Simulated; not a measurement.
# Sr2Nb2O7 (Cmc2_1): a many-body input that goes wrong, and its mend

What is wrong with this input for Sr2Nb2O7 (Cmc2_1)?

Method: G0W0 on LDA, plane waves, PAW.

## Step 1: Starting point

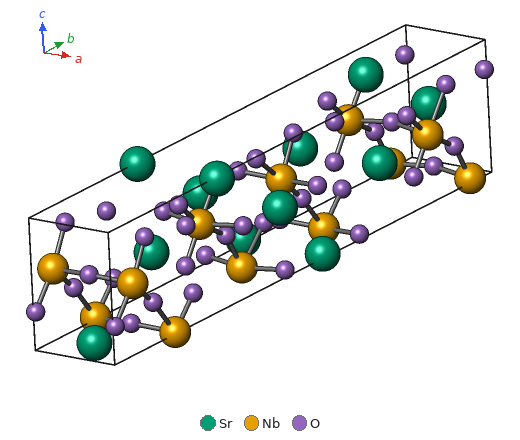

The starting structure, seen slightly off an axis (strontium teal, niobium orange, oxygen purple). This picture shows the conventional cell, with its axes. Some periodic images of atoms are drawn too.

Geometry: measured cell, ions relaxed with LDA. The runs that relaxed it are not among those shown. The default PAW set here is soft_2. Its files were made with PBE.

## Step 2: First try

The input, input.yaml:

```yaml
crystal:
  lattice:
    - [1.9665, -13.363, 0.0]
    - [1.9665, 13.363, 0.0]
    - [0.0, 0.0, 5.683]
  atoms:
    - { symbol: Sr, position: [0.5521877735, 0.4478122265, 0.5350979701] }
    - { symbol: Sr, position: [0.4478122265, 0.5521877735, 0.0350979701] }
    - { symbol: Sr, position: [0.2884570159, 0.7115429841, 0.4875494494] }
    - { symbol: Sr, position: [0.7115429841, 0.2884570159, 0.9875494494] }
    - { symbol: Nb, position: [0.1606484813, 0.8393515187, 0.5150898079] }
    - { symbol: Nb, position: [0.8393515187, 0.1606484813, 0.0150898079] }
    - { symbol: Nb, position: [0.9434264842, 0.0565735158, 0.5349215033] }
    - { symbol: Nb, position: [0.0565735158, 0.9434264842, 0.0349215033] }
    - { symbol: O, position: [0.0935471133, 0.9064528867, 0.3315407553] }
    - { symbol: O, position: [0.9064528867, 0.0935471133, 0.8315407553] }
    - { symbol: O, position: [0.2020724294, 0.7979275706, 0.2582045411] }
    - { symbol: O, position: [0.7979275706, 0.2020724294, 0.7582045411] }
    - { symbol: O, position: [0.5473132226, 0.4526867774, 0.0581390819] }
    - { symbol: O, position: [0.4526867774, 0.5473132226, 0.5581390819] }
    - { symbol: O, position: [0.9940311537, 0.0059688463, 0.2826369759] }
    - { symbol: O, position: [0.0059688463, 0.9940311537, 0.7826369759] }
    - { symbol: O, position: [0.8925161746, 0.1074838254, 0.3171551388] }
    - { symbol: O, position: [0.1074838254, 0.8925161746, 0.8171551388] }
    - { symbol: O, position: [0.3501854685, 0.6498145315, 0.0412420124] }
    - { symbol: O, position: [0.6498145315, 0.3501854685, 0.5412420124] }
    - { symbol: O, position: [0.7875113644, 0.2124886356, 0.234822764] }
    - { symbol: O, position: [0.2124886356, 0.7875113644, 0.734822764] }
kpoints:
  mp_grid: { grid: [4, 4, 2] }
hamiltonian:
  xc: lda
scf:
  occupations: { method: fixed }
gw:
  n_empty_bands: 4
  ecut_chi: 40
  qp_bands: [v4, c4]
  qp_kpoints: band_edges
  screening: { model: contour_deformation }
```

Command:

```
> dft run input.yaml --threads 24 --pin off --max-ram 82944MiB --backend cuda --events-out ev --progress --plain --runs-dir out --devices 1 --max-vram 78GiB
```

Numbers of over 12 decimals in the logs are rounded to 6 here.

What it wrote:

```text
GPUs: using 1 of 1 available (devices: 1).
Engine: dft, aarch64-unknown-linux-gnu
Pseudopotentials: kind: paw
Pseudopotential: Sr, paw, valence charge 10, recommended cutoff 420 eV (normal), Sr.paw
Pseudopotential: Nb, paw, valence charge 13, recommended cutoff 420 eV (normal), Nb.paw
Pseudopotential: O, paw, valence charge 6, recommended cutoff 420 eV (normal), O.paw
Functional definition: SPW92
  exchange = slater_x
  correlation = pw_c
[...]
Crystal: 22 atoms, lattice volume = 298.680 Å³
Basis set: ecut = 420 eV, 5889 PW (Γ)
Bands: 110, of which v1, the nominal top of the filled ones, is band 88 counted from 1 (87 counted from 0)
Symmetry: 4 space group operations
Space group: Cmc21 (ITA 36), of the structure as read, at distance tolerance 6.7e-5 Å
k-points: 14 of 32
Non-local potential: Sr, projectors of the file, l = 0: 3, l = 1: 2, l = 2: 2
Non-local potential: Nb, projectors of the file, l = 0: 3, l = 1: 2, l = 2: 2, l = 3: 1
Non-local potential: O, projectors of the file, l = 0: 2, l = 1: 2, l = 2: 1
PAW form: soft (Blöchl's): semilocal exchange-correlation on the pseudo side does not see the compensation charge
PAW frozen core: Sr, regenerated for the run's functional, and the local potential with it (the file was generated under x = pbe(κ = 0.804, μ = 0.219515), c = pbe(β = 0.066725))
PAW frozen core: Nb, regenerated for the run's functional, and the local potential with it (the file was generated under x = pbe(κ = 0.804, μ = 0.219515), c = pbe(β = 0.066725))
PAW frozen core: O, regenerated for the run's functional, and the local potential with it (the file was generated under x = pbe(κ = 0.804, μ = 0.219515), c = pbe(β = 0.066725))
PAW one-centre angular grid: Sr, 110 points (default); XC on 64 Gauss nodes
PAW one-centre angular grid: Nb, 590 points (default); XC on 64 Gauss nodes
PAW one-centre angular grid: O, 110 points (default); XC on 64 Gauss nodes
Initial density: superposition of atomic densities (neutral atoms: chi_scale 0, normalization atom), corrected by the library's trained network
Initial wavefunctions: pseudopotential atomic-orbital guess
[...]
Functional: x = slater, c = lda
SCF iter   1: F=—  HF=-39353.000056 eV  |F-HF|=—  |Δ(HF+E_count)|=         —  Δρ=1.81e-2  dr2=1.01e0  ethr=1.77e-3  ⟨swp⟩=5.0  Hψ=6099  notcnv=0  defer=276
preconditioner: auto → Resta (q_TF=auto, 2.498 Å⁻¹)  ε∞=4.9  [insulator: Δε(μ)=2.431 eV  Ē_g=12.688 eV  n_scr=78 (ndim 8)  ℏωp=25.1 eV  f_vac=0.063  ε∞_Penn≈4.9]
SCF iter   2: F=—  HF=-39352.818269 eV  |F-HF|=—  |Δ(HF+E_count)|=   1.82e-1  Δρ=7.47e-3  dr2=1.34e-1  ethr=5.74e-4  ⟨swp⟩=2.1  Hψ=2437  notcnv=0  defer=274
SCF iter   3: F=—  HF=-39352.790860 eV  |F-HF|=—  |Δ(HF+E_count)|=   2.74e-2  Δρ=2.59e-3  dr2=1.88e-2  ethr=7.60e-5  ⟨swp⟩=2.0  Hψ=2201  notcnv=0  defer=280
SCF iter   4: F=—  HF=-39352.786490 eV  |F-HF|=—  |Δ(HF+E_count)|=   4.37e-3  Δρ=1.37e-3  dr2=5.20e-3  ethr=1.07e-5  ⟨swp⟩=2.8  Hψ=1965  notcnv=0  defer=280
SCF iter   5: F=—  HF=-39352.785456 eV  |F-HF|=—  |Δ(HF+E_count)|=   1.03e-3  Δρ=2.85e-4  dr2=2.65e-4  ethr=2.95e-6  ⟨swp⟩=2.0  Hψ=2200  notcnv=0  defer=280
SCF iter   6: F=—  HF=-39352.785454 eV  |F-HF|=—  |Δ(HF+E_count)|=   2.19e-6  Δρ=1.23e-4  dr2=6.75e-5  ethr=1.50e-7  ⟨swp⟩=2.1  Hψ=2417  notcnv=0  defer=271
[...]
SCF iter   9: F=—  HF=-39352.785446 eV  |F-HF|=—  |Δ(HF+E_count)|=   7.60e-8  Δρ=1.08e-5  dr2=4.02e-7  ethr=1.76e-9  ⟨swp⟩=2.0  Hψ=2021  notcnv=0  defer=239
SCF iter  10: F=—  HF=-39352.785446 eV  |F-HF|=—  |Δ(HF+E_count)|=   2.28e-8  Δρ=6.70e-6  dr2=1.41e-7  ethr=5.68e-11  ⟨swp⟩=15.4  Hψ=7922  notcnv=0
SCF iter  11: F=-39352.785446 eV  HF=-39352.785446 eV  |F-HF|=5.81e-9  |Δ(HF+E_count)|=   2.24e-9  Δρ=2.25e-6  dr2=1.81e-8  ethr=5.68e-11  ⟨swp⟩=2.0  Hψ=2828  notcnv=0
SCF 1 converged in 11 iterations: F = -39352.785446 eV  dr2 = 1.81e-8
[...]
NSCF: frozen V_eff on 14 k-points
[...]
SCF converged after 11 iterations
[...]
7    85      7.8714   -25.6446     3.1888   -20.7719  0.7497     6.0481     6.1875  root ?
     7    86      7.8714   -25.6446     3.1888   -20.7719  0.7497     6.0481     6.1875  root ?
     7    87      8.0333   -25.7319     3.3251   -20.8714  0.7404     6.3864     6.4979  root ?
     7    88      8.0333   -25.7319     3.3251   -20.8714  0.7404     6.3864     6.4979  root ?
     7    89     12.4450   -14.5022    -2.3721   -20.8310  0.8545    17.2703    16.4017  root ?
     7    90     12.4450   -14.5022    -2.3721   -20.8310  0.8545    17.2703    16.4017  root ?
     7    91     12.7458   -14.8157    -3.1062   -21.4243  0.7972    17.0797    16.2482  root ?
     7    92     12.7458   -14.8157    -3.1062   -21.4243  0.7972    17.0797    16.2482  root ?
     8    85      7.6448   -25.7113     3.1765   -20.8118  0.7506     5.7664     5.9218  root ?
     8    86      7.6609   -25.5767     3.1806   -20.6880  0.7492     5.8002     5.9527  root ?
     8    87      7.7361   -25.5491     3.1388   -20.5700  0.7542     5.7081     5.8958  root ?
     8    88      8.0713   -25.7177     3.2139   -20.7506  0.7504     6.1540     6.3180  root ?
     8    89     11.5699   -13.6801    -2.3078   -19.6452  0.8364    15.8670    15.2272  root ?
     8    90     11.6242   -13.8692    -2.7169   -20.0113  0.8073    15.6451    15.0494  root ?
[...]
13    88      7.6041   -25.4057     3.2157   -20.4805  0.7460     5.7317     5.8946  root ?
    13    89     11.0974   -13.9813    -2.3700   -19.8136  0.8161    15.0248    14.5598  root ?
    13    90     11.0974   -13.9813    -2.3700   -19.8136  0.8161    15.0248    14.5598  root ?
    13    91     11.7062   -13.9543    -2.3523   -19.9979  0.8402    16.1047    15.3975  root ?
    13    92     11.7062   -13.9543    -2.3523   -19.9979  0.8402    16.1047    15.3975  root ?
```

Elapsed: 8.8 s, on 1 × NVIDIA GB200 (shared by 2 runs) with 24 threads of Arm Neoverse V2, shared host; peak memory 1.5 GiB.

**What went wrong?**

The run ended normally, though the input holds a fault or crude settings.

The fault: four empty bands in G0W0. The sums over empty states are cut off almost at the gap, so screening and correlation are far from complete.

It printed a gap of 7.80 eV, which is an artefact of the settings.

## Step 3: A better input

G0W0 replaces the xc potential by the self-energy, built once from these orbitals. Only a window of levels is corrected, while the sums run over the empty bands that the input names.

input.yaml, as its differences from that of step 2:

```diff
@@ -35,4 +35,4 @@
 gw:
-  n_empty_bands: 4
-  ecut_chi: 40
+  n_empty_bands: 414
+  ecut_chi: 72
   qp_bands: [v4, c4]
```

What it wrote:

```text
GPUs: using 1 of 1 available (devices: 1).
[...]
Crystal: 22 atoms, lattice volume = 298.680 Å³
Basis set: ecut = 420 eV, 5889 PW (Γ)
Bands: 110, of which v1, the nominal top of the filled ones, is band 88 counted from 1 (87 counted from 0)
Symmetry: 4 space group operations
[...]
k-points: 14 of 32
[...]
SCF iter   1: F=—  HF=-39353.000056 eV  |F-HF|=—  |Δ(HF+E_count)|=         —  Δρ=1.81e-2  dr2=1.01e0  ethr=1.77e-3  ⟨swp⟩=5.0  Hψ=6099  notcnv=0  defer=276
[...]
SCF iter   6: F=—  HF=-39352.785454 eV  |F-HF|=—  |Δ(HF+E_count)|=   2.19e-6  Δρ=1.23e-4  dr2=6.75e-5  ethr=1.50e-7  ⟨swp⟩=2.1  Hψ=2417  notcnv=0  defer=271
[...]
SCF iter   9: F=—  HF=-39352.785446 eV  |F-HF|=—  |Δ(HF+E_count)|=   7.60e-8  Δρ=1.08e-5  dr2=4.02e-7  ethr=1.76e-9  ⟨swp⟩=2.0  Hψ=2021  notcnv=0  defer=239
[...]
NSCF: frozen V_eff on 14 k-points
[...]
SCF converged after 11 iterations
[...]
6    92     12.6719   -14.0741    -5.0000   -20.7575  0.7666    14.4111    14.3553  root
     7    85      7.8714   -25.6446     4.7375   -20.7719  0.7418     7.7358     7.7361  root
     7    86      7.8714   -25.6446     4.7375   -20.7719  0.7418     7.7358     7.7361  root
     7    87      8.0333   -25.7319     4.7636   -20.8714  0.7422     7.9363     7.9365  root
     7    88      8.0333   -25.7319     4.7636   -20.8714  0.7422     7.9363     7.9365  root
     7    89     12.4450   -14.5022    -4.6379   -20.8310  0.7730    14.1846    14.1359  root
     7    90     12.4450   -14.5022    -4.6379   -20.8310  0.7730    14.1846    14.1359  root
     7    91     12.7458   -14.8157    -4.9276   -21.4243  0.7596    14.4864    14.4268  root
[...]
13    89     11.0974   -13.9813    -4.2814   -19.8136  0.7836    12.6803    12.6483  root
    13    90     11.0974   -13.9813    -4.2814   -19.8136  0.7836    12.6803    12.6483  root
    13    91     11.7062   -13.9543    -4.4309   -19.9979  0.7804    13.3574    13.3189  root
    13    92     11.7062   -13.9543    -4.4309   -19.9979  0.7804    13.3574    13.3189  root
```

The job ended after 45 s (1 × NVIDIA GB200 (shared by 2 runs) with 24 threads; peak memory 2.7 GiB).

This step gave:

| Property | Result |
| --- | --- |
| bands summed | 502 |
| RPA ε∞ on this mesh (eigenvalues) | 4.438, 4.908, 4.939 |
| plane waves in the screening matrix | 407 |
| q-points in the mesh | 32 |
| G0W0 gap on the mesh | 4.273 eV |
| k of the valence top | 0, -0.5, 0 |
| k of the conduction bottom | 0, 0, 0 |
| starting gap on the mesh | 2.652 eV |
| Z at the valence top | 0.7428 |
| Z at the conduction bottom | 0.7904 |
| least direct G0W0 gap on the computed points | 4.418 eV |

The gap on the mesh goes from 2.65 eV to 4.27 eV, a correction of +1.62 eV. Between the two edge states, bare exchange in place of the xc potential would open the gap by 10.68 eV, and correlation takes back 9.05 eV.

## Step 4: Summary of results

- first try: converged after 8.8 s
- better run: G0W0 gap on the mesh 4.27 eV (4×4×2 mesh, 414 empty bands, screening to 72 eV)

The second run differs in: empty bands and screening cutoff (eV). Bands and cutoff are finite, so the gap is not at the basis limit. The miss can reach some tenths of an eV and take either sign; the mesh is an error of its own. The 4×4×2 mesh is coarse for this cell (its supercell is 11 Å along the shortest edge). The RPA ε∞ on it, from the LDA start, is 4.44, 4.91 and 4.94; such meshes misread the long-range screening, most where the gap is narrow. The many-body steps are scalar-relativistic: spin-orbit coupling is not in them.

[Paths, hosts, dates, memory and timing lines, banners, echoed tables and standing remarks are left out of the program output.]

[Logs are printed without paths, hosts, clocks, repeated set-up lines and the standing remarks that a program may print on its own settings, such as how far it seeks lower states.]

[Runs of the session that timed out or met a known fault of the program may be left out.]

[Cells called generated may have been cut or substituted from an entry of the Crystallography Open Database or the Materials Project.]

[Hosts, paths, dates, database ids (printed as entryN), source tags and the programs' standing remarks are cut or masked in the printed files.]
